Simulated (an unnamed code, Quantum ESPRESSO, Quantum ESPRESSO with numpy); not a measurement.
# NaHO: band edges in two programs, part 3 of 4

Aim: do two plane-wave programs agree on the gap, masses and deformation potentials of NaHO?

Quantum ESPRESSO 7.5 and the unnamed code; DFT PBEsol, scalar-relativistic, plane waves, GBRV ultrasoft pseudopotentials (the session's first sound run).

So far, gap on the ground-state mesh (eV): step 2 (ground state, Quantum ESPRESSO) 3.36.

**5. Transport from the interpolated bands, Quantum ESPRESSO**

Boltzmann transport with one relaxation time: doping only moves the chemical potential, and τ drops out of the Seebeck and Hall coefficients.

This step: DFT PBEsol, scalar-relativistic, plane waves, GBRV ultrasoft pseudopotentials (Quantum ESPRESSO with numpy post-processing).

Numbers from this step:

```yaml
hole_density_of_states_mass_at_300_k: 7.94 m_e, all valleys
electron_density_of_states_mass_at_300_k: 0.435 m_e, all valleys; rough where light
gap_used: 3.357 eV
```

Mean of the diagonal. Seebeck coefficient against n-type doping:

```tsv
n-type doping (cm^-3)	300 K (μV/K)	600 K (μV/K)	900 K (μV/K)
1.0e17	-583	-674	-728
1.0e18	-385	-476	-530
3.0e18	-293	-382	-436
1.0e19	-196	-281	-334
3.0e19	-	-194	-243
1.0e20	-	-112	-153
3.0e20	-31.9	-60.3	-87.8
1.0e21	-11.8	-29.3	-43.9
```

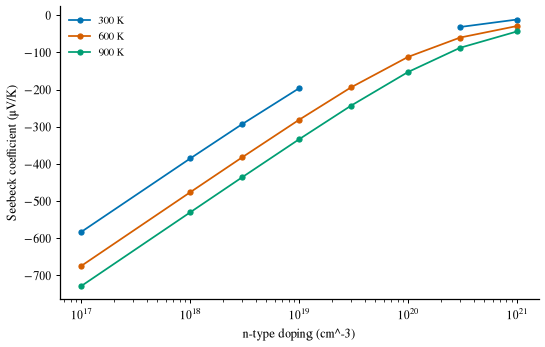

Seebeck coefficient against n-type doping.

Mean of the diagonal. Seebeck coefficient against p-type doping:

```tsv
p-type doping (cm^-3)	300 K (μV/K)	600 K (μV/K)	900 K (μV/K)
1.0e17	962	1051	1094
1.0e18	763	853	895
3.0e18	669	758	800
1.0e19	565	654	697
3.0e19	471	560	602
1.0e20	368	456	498
3.0e20	277	362	404
1.0e21	184	262	301
```

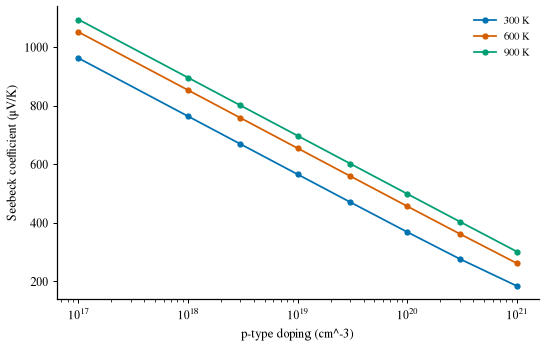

Seebeck coefficient, plotted against p-type doping.

Settings: bands on 12×12×12 points, 1105 star functions (5 a point), sums on 63×63×63; no shift of the gap.

**6. Deformation potentials, Quantum ESPRESSO**

Levels of different cells share no zero. Differences between bands need none; single edges are taken against the potential at the nuclei and a deep semicore band.

Numbers from this step:

```
modulus for uniform scaling (Voigt)     : 33.5 GPa
conduction volume potential             : -1.844 eV, from the deepest semicore band
valence volume potential                : 1.625 eV, from the deepest semicore band
longitudinal constants                  : 37.4, 37.4, 50.3 GPa, along x, y and z of the run's Cartesian frame, ions relaxed
effective acoustic potentials           : 1.82, 1.74 eV, electrons and holes, as the scattering model takes them: the volume part, with a shear part where a uniaxial potential or b and d were obtained; below cubic symmetry the r.m.s. over the strain directions that were run, each counted once
bulk modulus                            : 32.2 GPa
volume deformation potential of the gap : -3.469 eV, dE_gap/dlnV
pressure coefficient of the gap         : 102.9 meV/GPa
```

Central differences at +-0.01; hydro per unit volume strain; mean over a degenerate set; potential at the nuclei: smooth potential under a Gaussian of 0.2 Å, mean over atoms; neither reference gives absolute potentials. Deformation, by row:

```tsv
strain	band	point	kx (Å⁻¹)	ky (Å⁻¹)	kz (Å⁻¹)	dE/d(strain), from the electrostatic potential at the nuclei (eV)	the same from the deepest semicore band (eV)	lowest branch less the mean (eV)	highest branch less the mean (eV)
hydro	conduction	Γ	0	0	0	-3.462	-1.844	-	-
hydro	valence	Γ	0	0	0	0.007	1.625	0	0
xx	conduction	Γ	0	0	0	-3.832	-1.629	-	-
xx	valence	Γ	0	0	0	0.035	2.238	-0.737	0.737
zz	conduction	Γ	0	0	0	-2.542	-1.999	-	-
zz	valence	Γ	0	0	0	0.181	0.724	0	0
```

One per cent more volume, by uniform scaling, moves the gap of 3.36 eV by -35 meV.

**7. Zone-centre phonons and dielectric response, Quantum ESPRESSO**

The response to fields and displacements at Γ gives ε∞, the Born charges and the optical modes.

This step: DFT PBEsol, scalar-relativistic, plane waves, GBRV ultrasoft pseudopotentials (Quantum ESPRESSO 7.5).

File ph.in:

```
phonons
&INPUTPH
  prefix = 'x'
  outdir = './tmp'
  fildyn = 'g.dyn'
  tr2_ph = 1.0d-16
  epsil  = .true.
/
0.000000000 0.000000000 0.000000000
```

File scf.in:

```
&CONTROL
  calculation = 'scf'
  prefix      = 'x'
  outdir      = './tmp'
  pseudo_dir  = './pseudo'
  tprnfor     = .true.
  tstress     = .true.
/
&SYSTEM
  ibrav       = 0
  nat         = 3
  ntyp        = 3
  ecutwfc     = 45.0
  ecutrho     = 270.0
  occupations = 'fixed'
  nbnd        = 10
/
&ELECTRONS
  conv_thr         = 1.0d-12
  mixing_beta      = 0.7
  electron_maxstep = 100
/
ATOMIC_SPECIES
 Na     22.9898  Na.upf
 H       1.0080  H.upf
 O      15.9990  O.upf
CELL_PARAMETERS angstrom
     1.878585722    1.084601972    2.464247076
    -1.878585722    1.084601972    2.464247076
     0.000000000   -2.169203944    2.464247076
ATOMIC_POSITIONS crystal
 Na     0.017085973   0.017085973   0.017085973
 H      0.614552942   0.614552942   0.614552942
 O      0.481566085   0.481566085   0.481566085
K_POINTS automatic
 9 9 9 0 0 0
```

Run with:

```bash
$ OMP_NUM_THREADS=1 mpirun -n 4 ph.x -nk 4 -in ph.in > ph.out
```

The log of the run:

```text
[banner, memory and clock lines left out]
Program PHONON v.7.5

     ./tmp/x.save/

     IMPORTANT: XC functional enforced from input :
     Exchange-correlation= PBESOL
                           (   1   4  10   8   0   0   0)
     Any further DFT definition will be discarded
     Please, verify this is what you really want

     G-vector sticks info

     Check: negative core charge=   -0.000003
     Reading collected, re-writing distributed wavefunctions in ./tmp/

     Number and degeneracy of irreps per q-point
       N         xq(1)         xq(2)         xq(3)   N irreps
       1   0.000000000   0.000000000   0.000000000       6
        1   1   1   2   2   2

     Calculation of q =    0.0000000   0.0000000   0.0000000

     phonons

     bravais-lattice index     =            0
     lattice parameter (alat)  =       6.2039  a.u.
     unit-cell volume          =     203.2982 (a.u.)^3
     number of atoms/cell      =            3
     number of atomic types    =            3
     kinetic-energy cut-off    =      45.0000  Ry
     charge density cut-off    =     270.0000  Ry
     convergence threshold     =      1.0E-16
     beta                      =       0.7000
     number of iterations used =            4
     Exchange-correlation= PBESOL
                           (   1   4  10   8   0   0   0)

     celldm(1)=    6.20393  celldm(2)=    0.00000  celldm(3)=    0.00000
     celldm(4)=    0.00000  celldm(5)=    0.00000  celldm(6)=    0.00000

     crystal axes: (cart. coord. in units of alat)
               a(1) = (  0.5722  0.3304  0.7506 )
               a(2) = ( -0.5722  0.3304  0.7506 )
               a(3) = (  0.0000 -0.6607  0.7506 )

     reciprocal axes: (cart. coord. in units 2 pi/alat)
               b(1) = (  0.8738  0.5045  0.4441 )
               b(2) = ( -0.8738  0.5045  0.4441 )
               b(3) = (  0.0000 -1.0090  0.4441 )

     Atoms inside the unit cell:

     Cartesian axes

     site n.  atom      mass           positions (alat units)
        1  Na     22.9898   tau(    1) = (   -0.00000   -0.00000    0.03847  )
        2  H       1.0080   tau(    2) = (    0.00000   -0.00000    1.38387  )
        3  O      15.9990   tau(    3) = (    0.00000    0.00000    1.08441  )

     Computing dynamical matrix for
                    q = (   0.0000000   0.0000000   0.0000000 )

      7 Sym.Ops. (with q -> -q+G )

     G cutoff =  263.2318  (  15211 G-vectors)     FFT grid: ( 36, 36, 36)
     G cutoff =  175.4878  (   8275 G-vectors)  smooth grid: ( 27, 27, 27)
     number of k points=    85
                       cart. coord. in units 2pi/alat
        k(    1) = (   0.0000000   0.0000000   0.0000000), wk =   0.0027435
        k(    2) = (   0.0000000  -0.1121074   0.0493424), wk =   0.0164609
        k(    3) = (   0.0000000  -0.2242147   0.0986848), wk =   0.0164609
        k(    4) = (   0.0000000  -0.3363221   0.1480272), wk =   0.0164609
        k(    5) = (   0.0000000  -0.4484294   0.1973696), wk =   0.0164609
        k(    6) = (  -0.0970878  -0.0560537   0.0986848), wk =   0.0164609
        k(    7) = (  -0.0970878  -0.1681610   0.1480272), wk =   0.0329218
        k(    8) = (  -0.0970878  -0.2802684   0.1973696), wk =   0.0329218
        k(    9) = (  -0.0970878  -0.3923758   0.2467120), wk =   0.0329218
        k(   10) = (  -0.0970878   0.5044831  -0.1480272), wk =   0.0329218
        k(   11) = (  -0.0970878   0.3923758  -0.0986848), wk =   0.0329218
        k(   12) = (  -0.0970878   0.2802684  -0.0493424), wk =   0.0329218
        k(   13) = (  -0.0970878   0.1681610  -0.0000000), wk =   0.0164609
        k(   14) = (  -0.1941756  -0.1121074   0.1973696), wk =   0.0164609
        k(   15) = (  -0.1941756  -0.2242147   0.2467120), wk =   0.0329218
        k(   16) = (  -0.1941756  -0.3363221   0.2960544), wk =   0.0329218
[...]
k(   78) = (  -0.0000000   0.7847515   0.0986848), wk =   0.0164609
        k(   79) = (  -0.0000000   0.6726441   0.1480272), wk =   0.0164609
        k(   80) = (  -0.0970878  -0.0560537   0.5427664), wk =   0.0164609
        k(   81) = (  -0.0970878   0.8408052   0.1480272), wk =   0.0329218
        k(   82) = (  -0.0970878   0.7286978   0.1973696), wk =   0.0329218
        k(   83) = (   0.6796147   0.3923758  -0.2467120), wk =   0.0164609
        k(   84) = (  -0.0000000   0.0000000   0.5921088), wk =   0.0054870
        k(   85) = (  -0.0000000   0.8968589   0.1973696), wk =   0.0164609

     PseudoPot. # 1 for Na read from file:
     ./pseudo/Na.upf
     Pseudo is Ultrasoft, Zval =  9.0
     Using radial grid of  819 points,  5 beta functions with:
                l(1) =   0
                l(2) =   0
                l(3) =   1
                l(4) =   1
                l(5) =   2
     Q(r) pseudized with  8 coefficients,  rinner =    1.250   1.250   1.250
                                                       1.250   1.250

     PseudoPot. # 2 for H  read from file:
     ./pseudo/H.upf
     Pseudo is Ultrasoft, Zval =  1.0
     Using radial grid of  615 points,  2 beta functions with:
                l(1) =   0
                l(2) =   0
     Q(r) pseudized with  8 coefficients,  rinner =    0.700

     PseudoPot. # 3 for O  read from file:
     ./pseudo/O.upf
     Pseudo is Ultrasoft + core correction, Zval =  6.0
     Using radial grid of  737 points,  5 beta functions with:
                l(1) =   0
                l(2) =   0
                l(3) =   1
                l(4) =   1
                l(5) =   2
     Q(r) pseudized with  8 coefficients,  rinner =    0.900   0.900   0.900
                                                       0.900   0.900

     Mode symmetry, C_3v (3m)   point group:

     Electric field:
     Dielectric constant
     Born effective charges as d Force / d E

     Atomic displacements:
     There are    6 irreducible representations

     Representation     1      1 modes -  To be done

     Representation     2      1 modes -  To be done

     Representation     3      1 modes -  To be done

     Representation     4      2 modes -  To be done

     Representation     5      2 modes -  To be done

     Representation     6      2 modes -  To be done

     Alpha used in Ewald sum =   2.7000

     Electric Fields Calculation

      thresh= 1.000E-02 alpha_mix =  0.700 |ddv_scf|^2 =  6.766E-08

      thresh= 2.601E-05 alpha_mix =  0.700 |ddv_scf|^2 =  3.568E-08

      thresh= 1.889E-05 alpha_mix =  0.700 |ddv_scf|^2 =  6.026E-09

      thresh= 7.762E-06 alpha_mix =  0.700 |ddv_scf|^2 =  7.638E-11

      thresh= 8.740E-07 alpha_mix =  0.700 |ddv_scf|^2 =  5.940E-13

      thresh= 7.707E-08 alpha_mix =  0.700 |ddv_scf|^2 =  3.388E-14

      thresh= 1.841E-08 alpha_mix =  0.700 |ddv_scf|^2 =  1.784E-15

      thresh= 4.223E-09 alpha_mix =  0.700 |ddv_scf|^2 =  4.223E-17

     End of electric fields calculation

          Dielectric constant in cartesian axis

          (       2.563967870      -0.000000000      -0.000000000 )
          (      -0.000000000       2.563967871      -0.000000000 )
          (      -0.000000000      -0.000000000       2.398234565 )

          Effective charges (d Force / dE) in cartesian axis without acoustic sum rule applied (asr)

           atom    1  Na    Mean Z*:        1.01664
      Ex  (        1.02022       -0.00000        0.00000 )
      Ey  (       -0.00000        1.02022       -0.00000 )
      Ez  (        0.00000       -0.00000        1.00950 )
           atom    2  H     Mean Z*:        0.28768
      Ex  (        0.36110        0.00000       -0.00000 )
      Ey  (       -0.00000        0.36110        0.00000 )
      Ez  (        0.00000       -0.00000        0.14083 )
           atom    3  O     Mean Z*:       -1.30431
      Ex  (       -1.38109       -0.00000       -0.00000 )
      Ey  (       -0.00000       -1.38109       -0.00000 )
      Ez  (       -0.00000       -0.00000       -1.15076 )

          Effective charges Sum: Mean:        0.00001
              0.00023       -0.00000       -0.00000
             -0.00000        0.00023       -0.00000
             -0.00000       -0.00000       -0.00043

          Effective charges (d Force / dE) in cartesian axis with asr applied:
           atom    1  Na    Mean Z*:        1.01664
      E*x (        1.02014        0.00000        0.00000 )
      E*y (       -0.00000        1.02014       -0.00000 )
      E*z (        0.00000       -0.00000        1.00964 )
           atom    2  H     Mean Z*:        0.28767
      E*x (        0.36102        0.00000        0.00000 )
      E*y (        0.00000        0.36102        0.00000 )
      E*z (        0.00000        0.00000        0.14097 )
           atom    3  O     Mean Z*:       -1.30432
      E*x (       -1.38116       -0.00000       -0.00000 )
      E*y (       -0.00000       -1.38116        0.00000 )
      E*z (       -0.00000        0.00000       -1.15062 )

     Representation #   1 mode #   1

     Self-consistent Calculation

      thresh= 1.000E-02 alpha_mix =  0.700 |ddv_scf|^2 =  8.654E-06

      thresh= 2.942E-04 alpha_mix =  0.700 |ddv_scf|^2 =  1.750E-07

      thresh= 4.184E-05 alpha_mix =  0.700 |ddv_scf|^2 =  1.299E-07

      thresh= 3.604E-05 alpha_mix =  0.700 |ddv_scf|^2 =  5.617E-10

      thresh= 2.370E-06 alpha_mix =  0.700 |ddv_scf|^2 =  9.823E-12

      thresh= 3.134E-07 alpha_mix =  0.700 |ddv_scf|^2 =  5.217E-13

      thresh= 7.223E-08 alpha_mix =  0.700 |ddv_scf|^2 =  7.042E-14

      thresh= 2.654E-08 alpha_mix =  0.700 |ddv_scf|^2 =  2.098E-16

[...]
End of self-consistent calculation

     Convergence has been achieved

     Representation #   2 mode #   2

     Self-consistent Calculation

[...]
End of self-consistent calculation

     Convergence has been achieved

     Representation #   3 mode #   3

     Self-consistent Calculation

[...]
End of self-consistent calculation

     Convergence has been achieved

     Representation #   4 modes #   4   5

     Self-consistent Calculation

[...]
End of self-consistent calculation

     Convergence has been achieved

     Representation #   5 modes #   6   7

     Self-consistent Calculation

[...]
thresh= 1.220E-09 alpha_mix =  0.700 |ddv_scf|^2 =  1.521E-18

     End of self-consistent calculation

     Convergence has been achieved

     Representation #   6 modes #   8   9

     Self-consistent Calculation

      thresh= 1.000E-02 alpha_mix =  0.700 |ddv_scf|^2 =  5.514E-06

      thresh= 2.348E-04 alpha_mix =  0.700 |ddv_scf|^2 =  8.194E-08

      thresh= 2.863E-05 alpha_mix =  0.700 |ddv_scf|^2 =  6.430E-10

      thresh= 2.536E-06 alpha_mix =  0.700 |ddv_scf|^2 =  4.723E-11

      thresh= 6.872E-07 alpha_mix =  0.700 |ddv_scf|^2 =  4.470E-13

      thresh= 6.685E-08 alpha_mix =  0.700 |ddv_scf|^2 =  5.405E-16

      thresh= 2.325E-09 alpha_mix =  0.700 |ddv_scf|^2 =  4.739E-17

     End of self-consistent calculation

     Convergence has been achieved

     Number of q in the star =    1
     List of q in the star:
          1   0.000000000   0.000000000   0.000000000

          Dielectric constant in cartesian axis

          (       2.563967870      -0.000000000      -0.000000000 )
          (      -0.000000000       2.563967871      -0.000000000 )
          (      -0.000000000      -0.000000000       2.398234565 )

          Effective charges (d Force / dE) in cartesian axis without acoustic sum rule applied (asr)

           atom    1  Na    Mean Z*:        1.01664
      Ex  (        1.02022       -0.00000        0.00000 )
      Ey  (       -0.00000        1.02022       -0.00000 )
      Ez  (        0.00000       -0.00000        1.00950 )
           atom    2  H     Mean Z*:        0.28768
      Ex  (        0.36110        0.00000       -0.00000 )
      Ey  (       -0.00000        0.36110        0.00000 )
      Ez  (        0.00000       -0.00000        0.14083 )
           atom    3  O     Mean Z*:       -1.30431
      Ex  (       -1.38109       -0.00000       -0.00000 )
      Ey  (       -0.00000       -1.38109       -0.00000 )
      Ez  (       -0.00000       -0.00000       -1.15076 )

          Effective charges Sum: Mean:        0.00001
              0.00023       -0.00000       -0.00000
             -0.00000        0.00023       -0.00000
             -0.00000       -0.00000       -0.00043

          Effective charges (d Force / dE) in cartesian axis with asr applied:
           atom    1  Na    Mean Z*:        1.01664
      E*x (        1.02014        0.00000        0.00000 )
      E*y (       -0.00000        1.02014       -0.00000 )
      E*z (        0.00000       -0.00000        1.00964 )
           atom    2  H     Mean Z*:        0.28767
      E*x (        0.36102        0.00000        0.00000 )
      E*y (        0.00000        0.36102        0.00000 )
      E*z (        0.00000        0.00000        0.14097 )
           atom    3  O     Mean Z*:       -1.30432
      E*x (       -1.38116       -0.00000       -0.00000 )
      E*y (       -0.00000       -1.38116        0.00000 )
      E*z (       -0.00000        0.00000       -1.15062 )

     Diagonalizing the dynamical matrix

     q = (    0.000000000   0.000000000   0.000000000 )

 **************************************************************************
     freq (    1) =      -0.130082 [THz] =      -4.339078 [cm-1]
     freq (    2) =      -0.095596 [THz] =      -3.188752 [cm-1]
     freq (    3) =      -0.095596 [THz] =      -3.188752 [cm-1]
     freq (    4) =       4.279318 [THz] =     142.742672 [cm-1]
     freq (    5) =       6.561360 [THz] =     218.863410 [cm-1]
     freq (    6) =       6.561360 [THz] =     218.863410 [cm-1]
     freq (    7) =      21.395791 [THz] =     713.686752 [cm-1]
     freq (    8) =      21.395791 [THz] =     713.686752 [cm-1]
     freq (    9) =     112.038867 [THz] =    3737.214330 [cm-1]
 **************************************************************************

     Mode symmetry, C_3v (3m)   point group:

     freq (   1-   1) =         -4.3  [cm-1]   --> A_1  L_1        I+R
     freq (   2-   3) =         -3.2  [cm-1]   --> E    L_3        I+R
     freq (   4-   4) =        142.7  [cm-1]   --> A_1  L_1        I+R
     freq (   5-   6) =        218.9  [cm-1]   --> E    L_3        I+R
     freq (   7-   8) =        713.7  [cm-1]   --> E    L_3        I+R
     freq (   9-   9) =       3737.2  [cm-1]   --> A_1  L_1        I+R
```

ε∞:

```
2.56 0.00 0.00
0.00 2.56 0.00
0.00 0.00 2.40
```

Born charge (rows field, columns displacement), before the sum rule (e), principal values of the symmetric part by kind of site:

```tsv
atom	atoms with these values	low	middle	high	mean
Na1	1	1.01	1.02	1.02	1.02
H2	1	0.14	0.36	0.36	0.29
O3	1	-1.38	-1.38	-1.15	-1.30
```

In full for Na1:

```
1.02 0.00 0.00
0.00 1.02 0.00
0.00 0.00 1.01
```

Normalised displacements of the dynamical-matrix file; no sum rule. Modes at Γ, with each element's share of the kinetic energy:

```tsv
mode	frequency (cm⁻¹)	symmetry	Na %	H %	O %
1	-4.3	A_1 L_1 I+R	58	3	40
2	-3.2	E L_3 I+R	57	3	40
3	-3.2	E L_3 I+R	57	3	40
4	142.7	A_1 L_1 I+R	42	3	54
5	218.9	E L_3 I+R	39	1	60
6	218.9	E L_3 I+R	39	1	60
7	713.7	E L_3 I+R	3	97	0
8	713.7	E L_3 I+R	3	97	0
9	3737.2	A_1 L_1 I+R	0	94	6
```

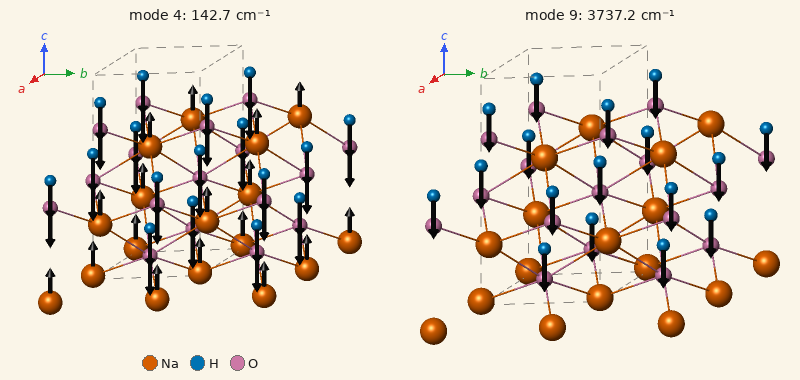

Displacement patterns of modes 4 and 9 at Γ; arrows are exaggerated. Bonds to atoms that aren't drawn are left out. 2×2×1 conventional cells are drawn. Some periodic images of atoms are drawn too.

(Continued in part 4 of 4.)

[Launcher and loader lines and one remark on files are left out of these logs.]

[Logs are printed without paths, hosts, clocks, repeated set-up lines and the standing remarks that a program may print on its own settings, such as how far it seeks lower states.]

[Hosts, paths, dates, database ids (printed as entryN), source tags and the programs' standing remarks are cut or masked in the printed files.]
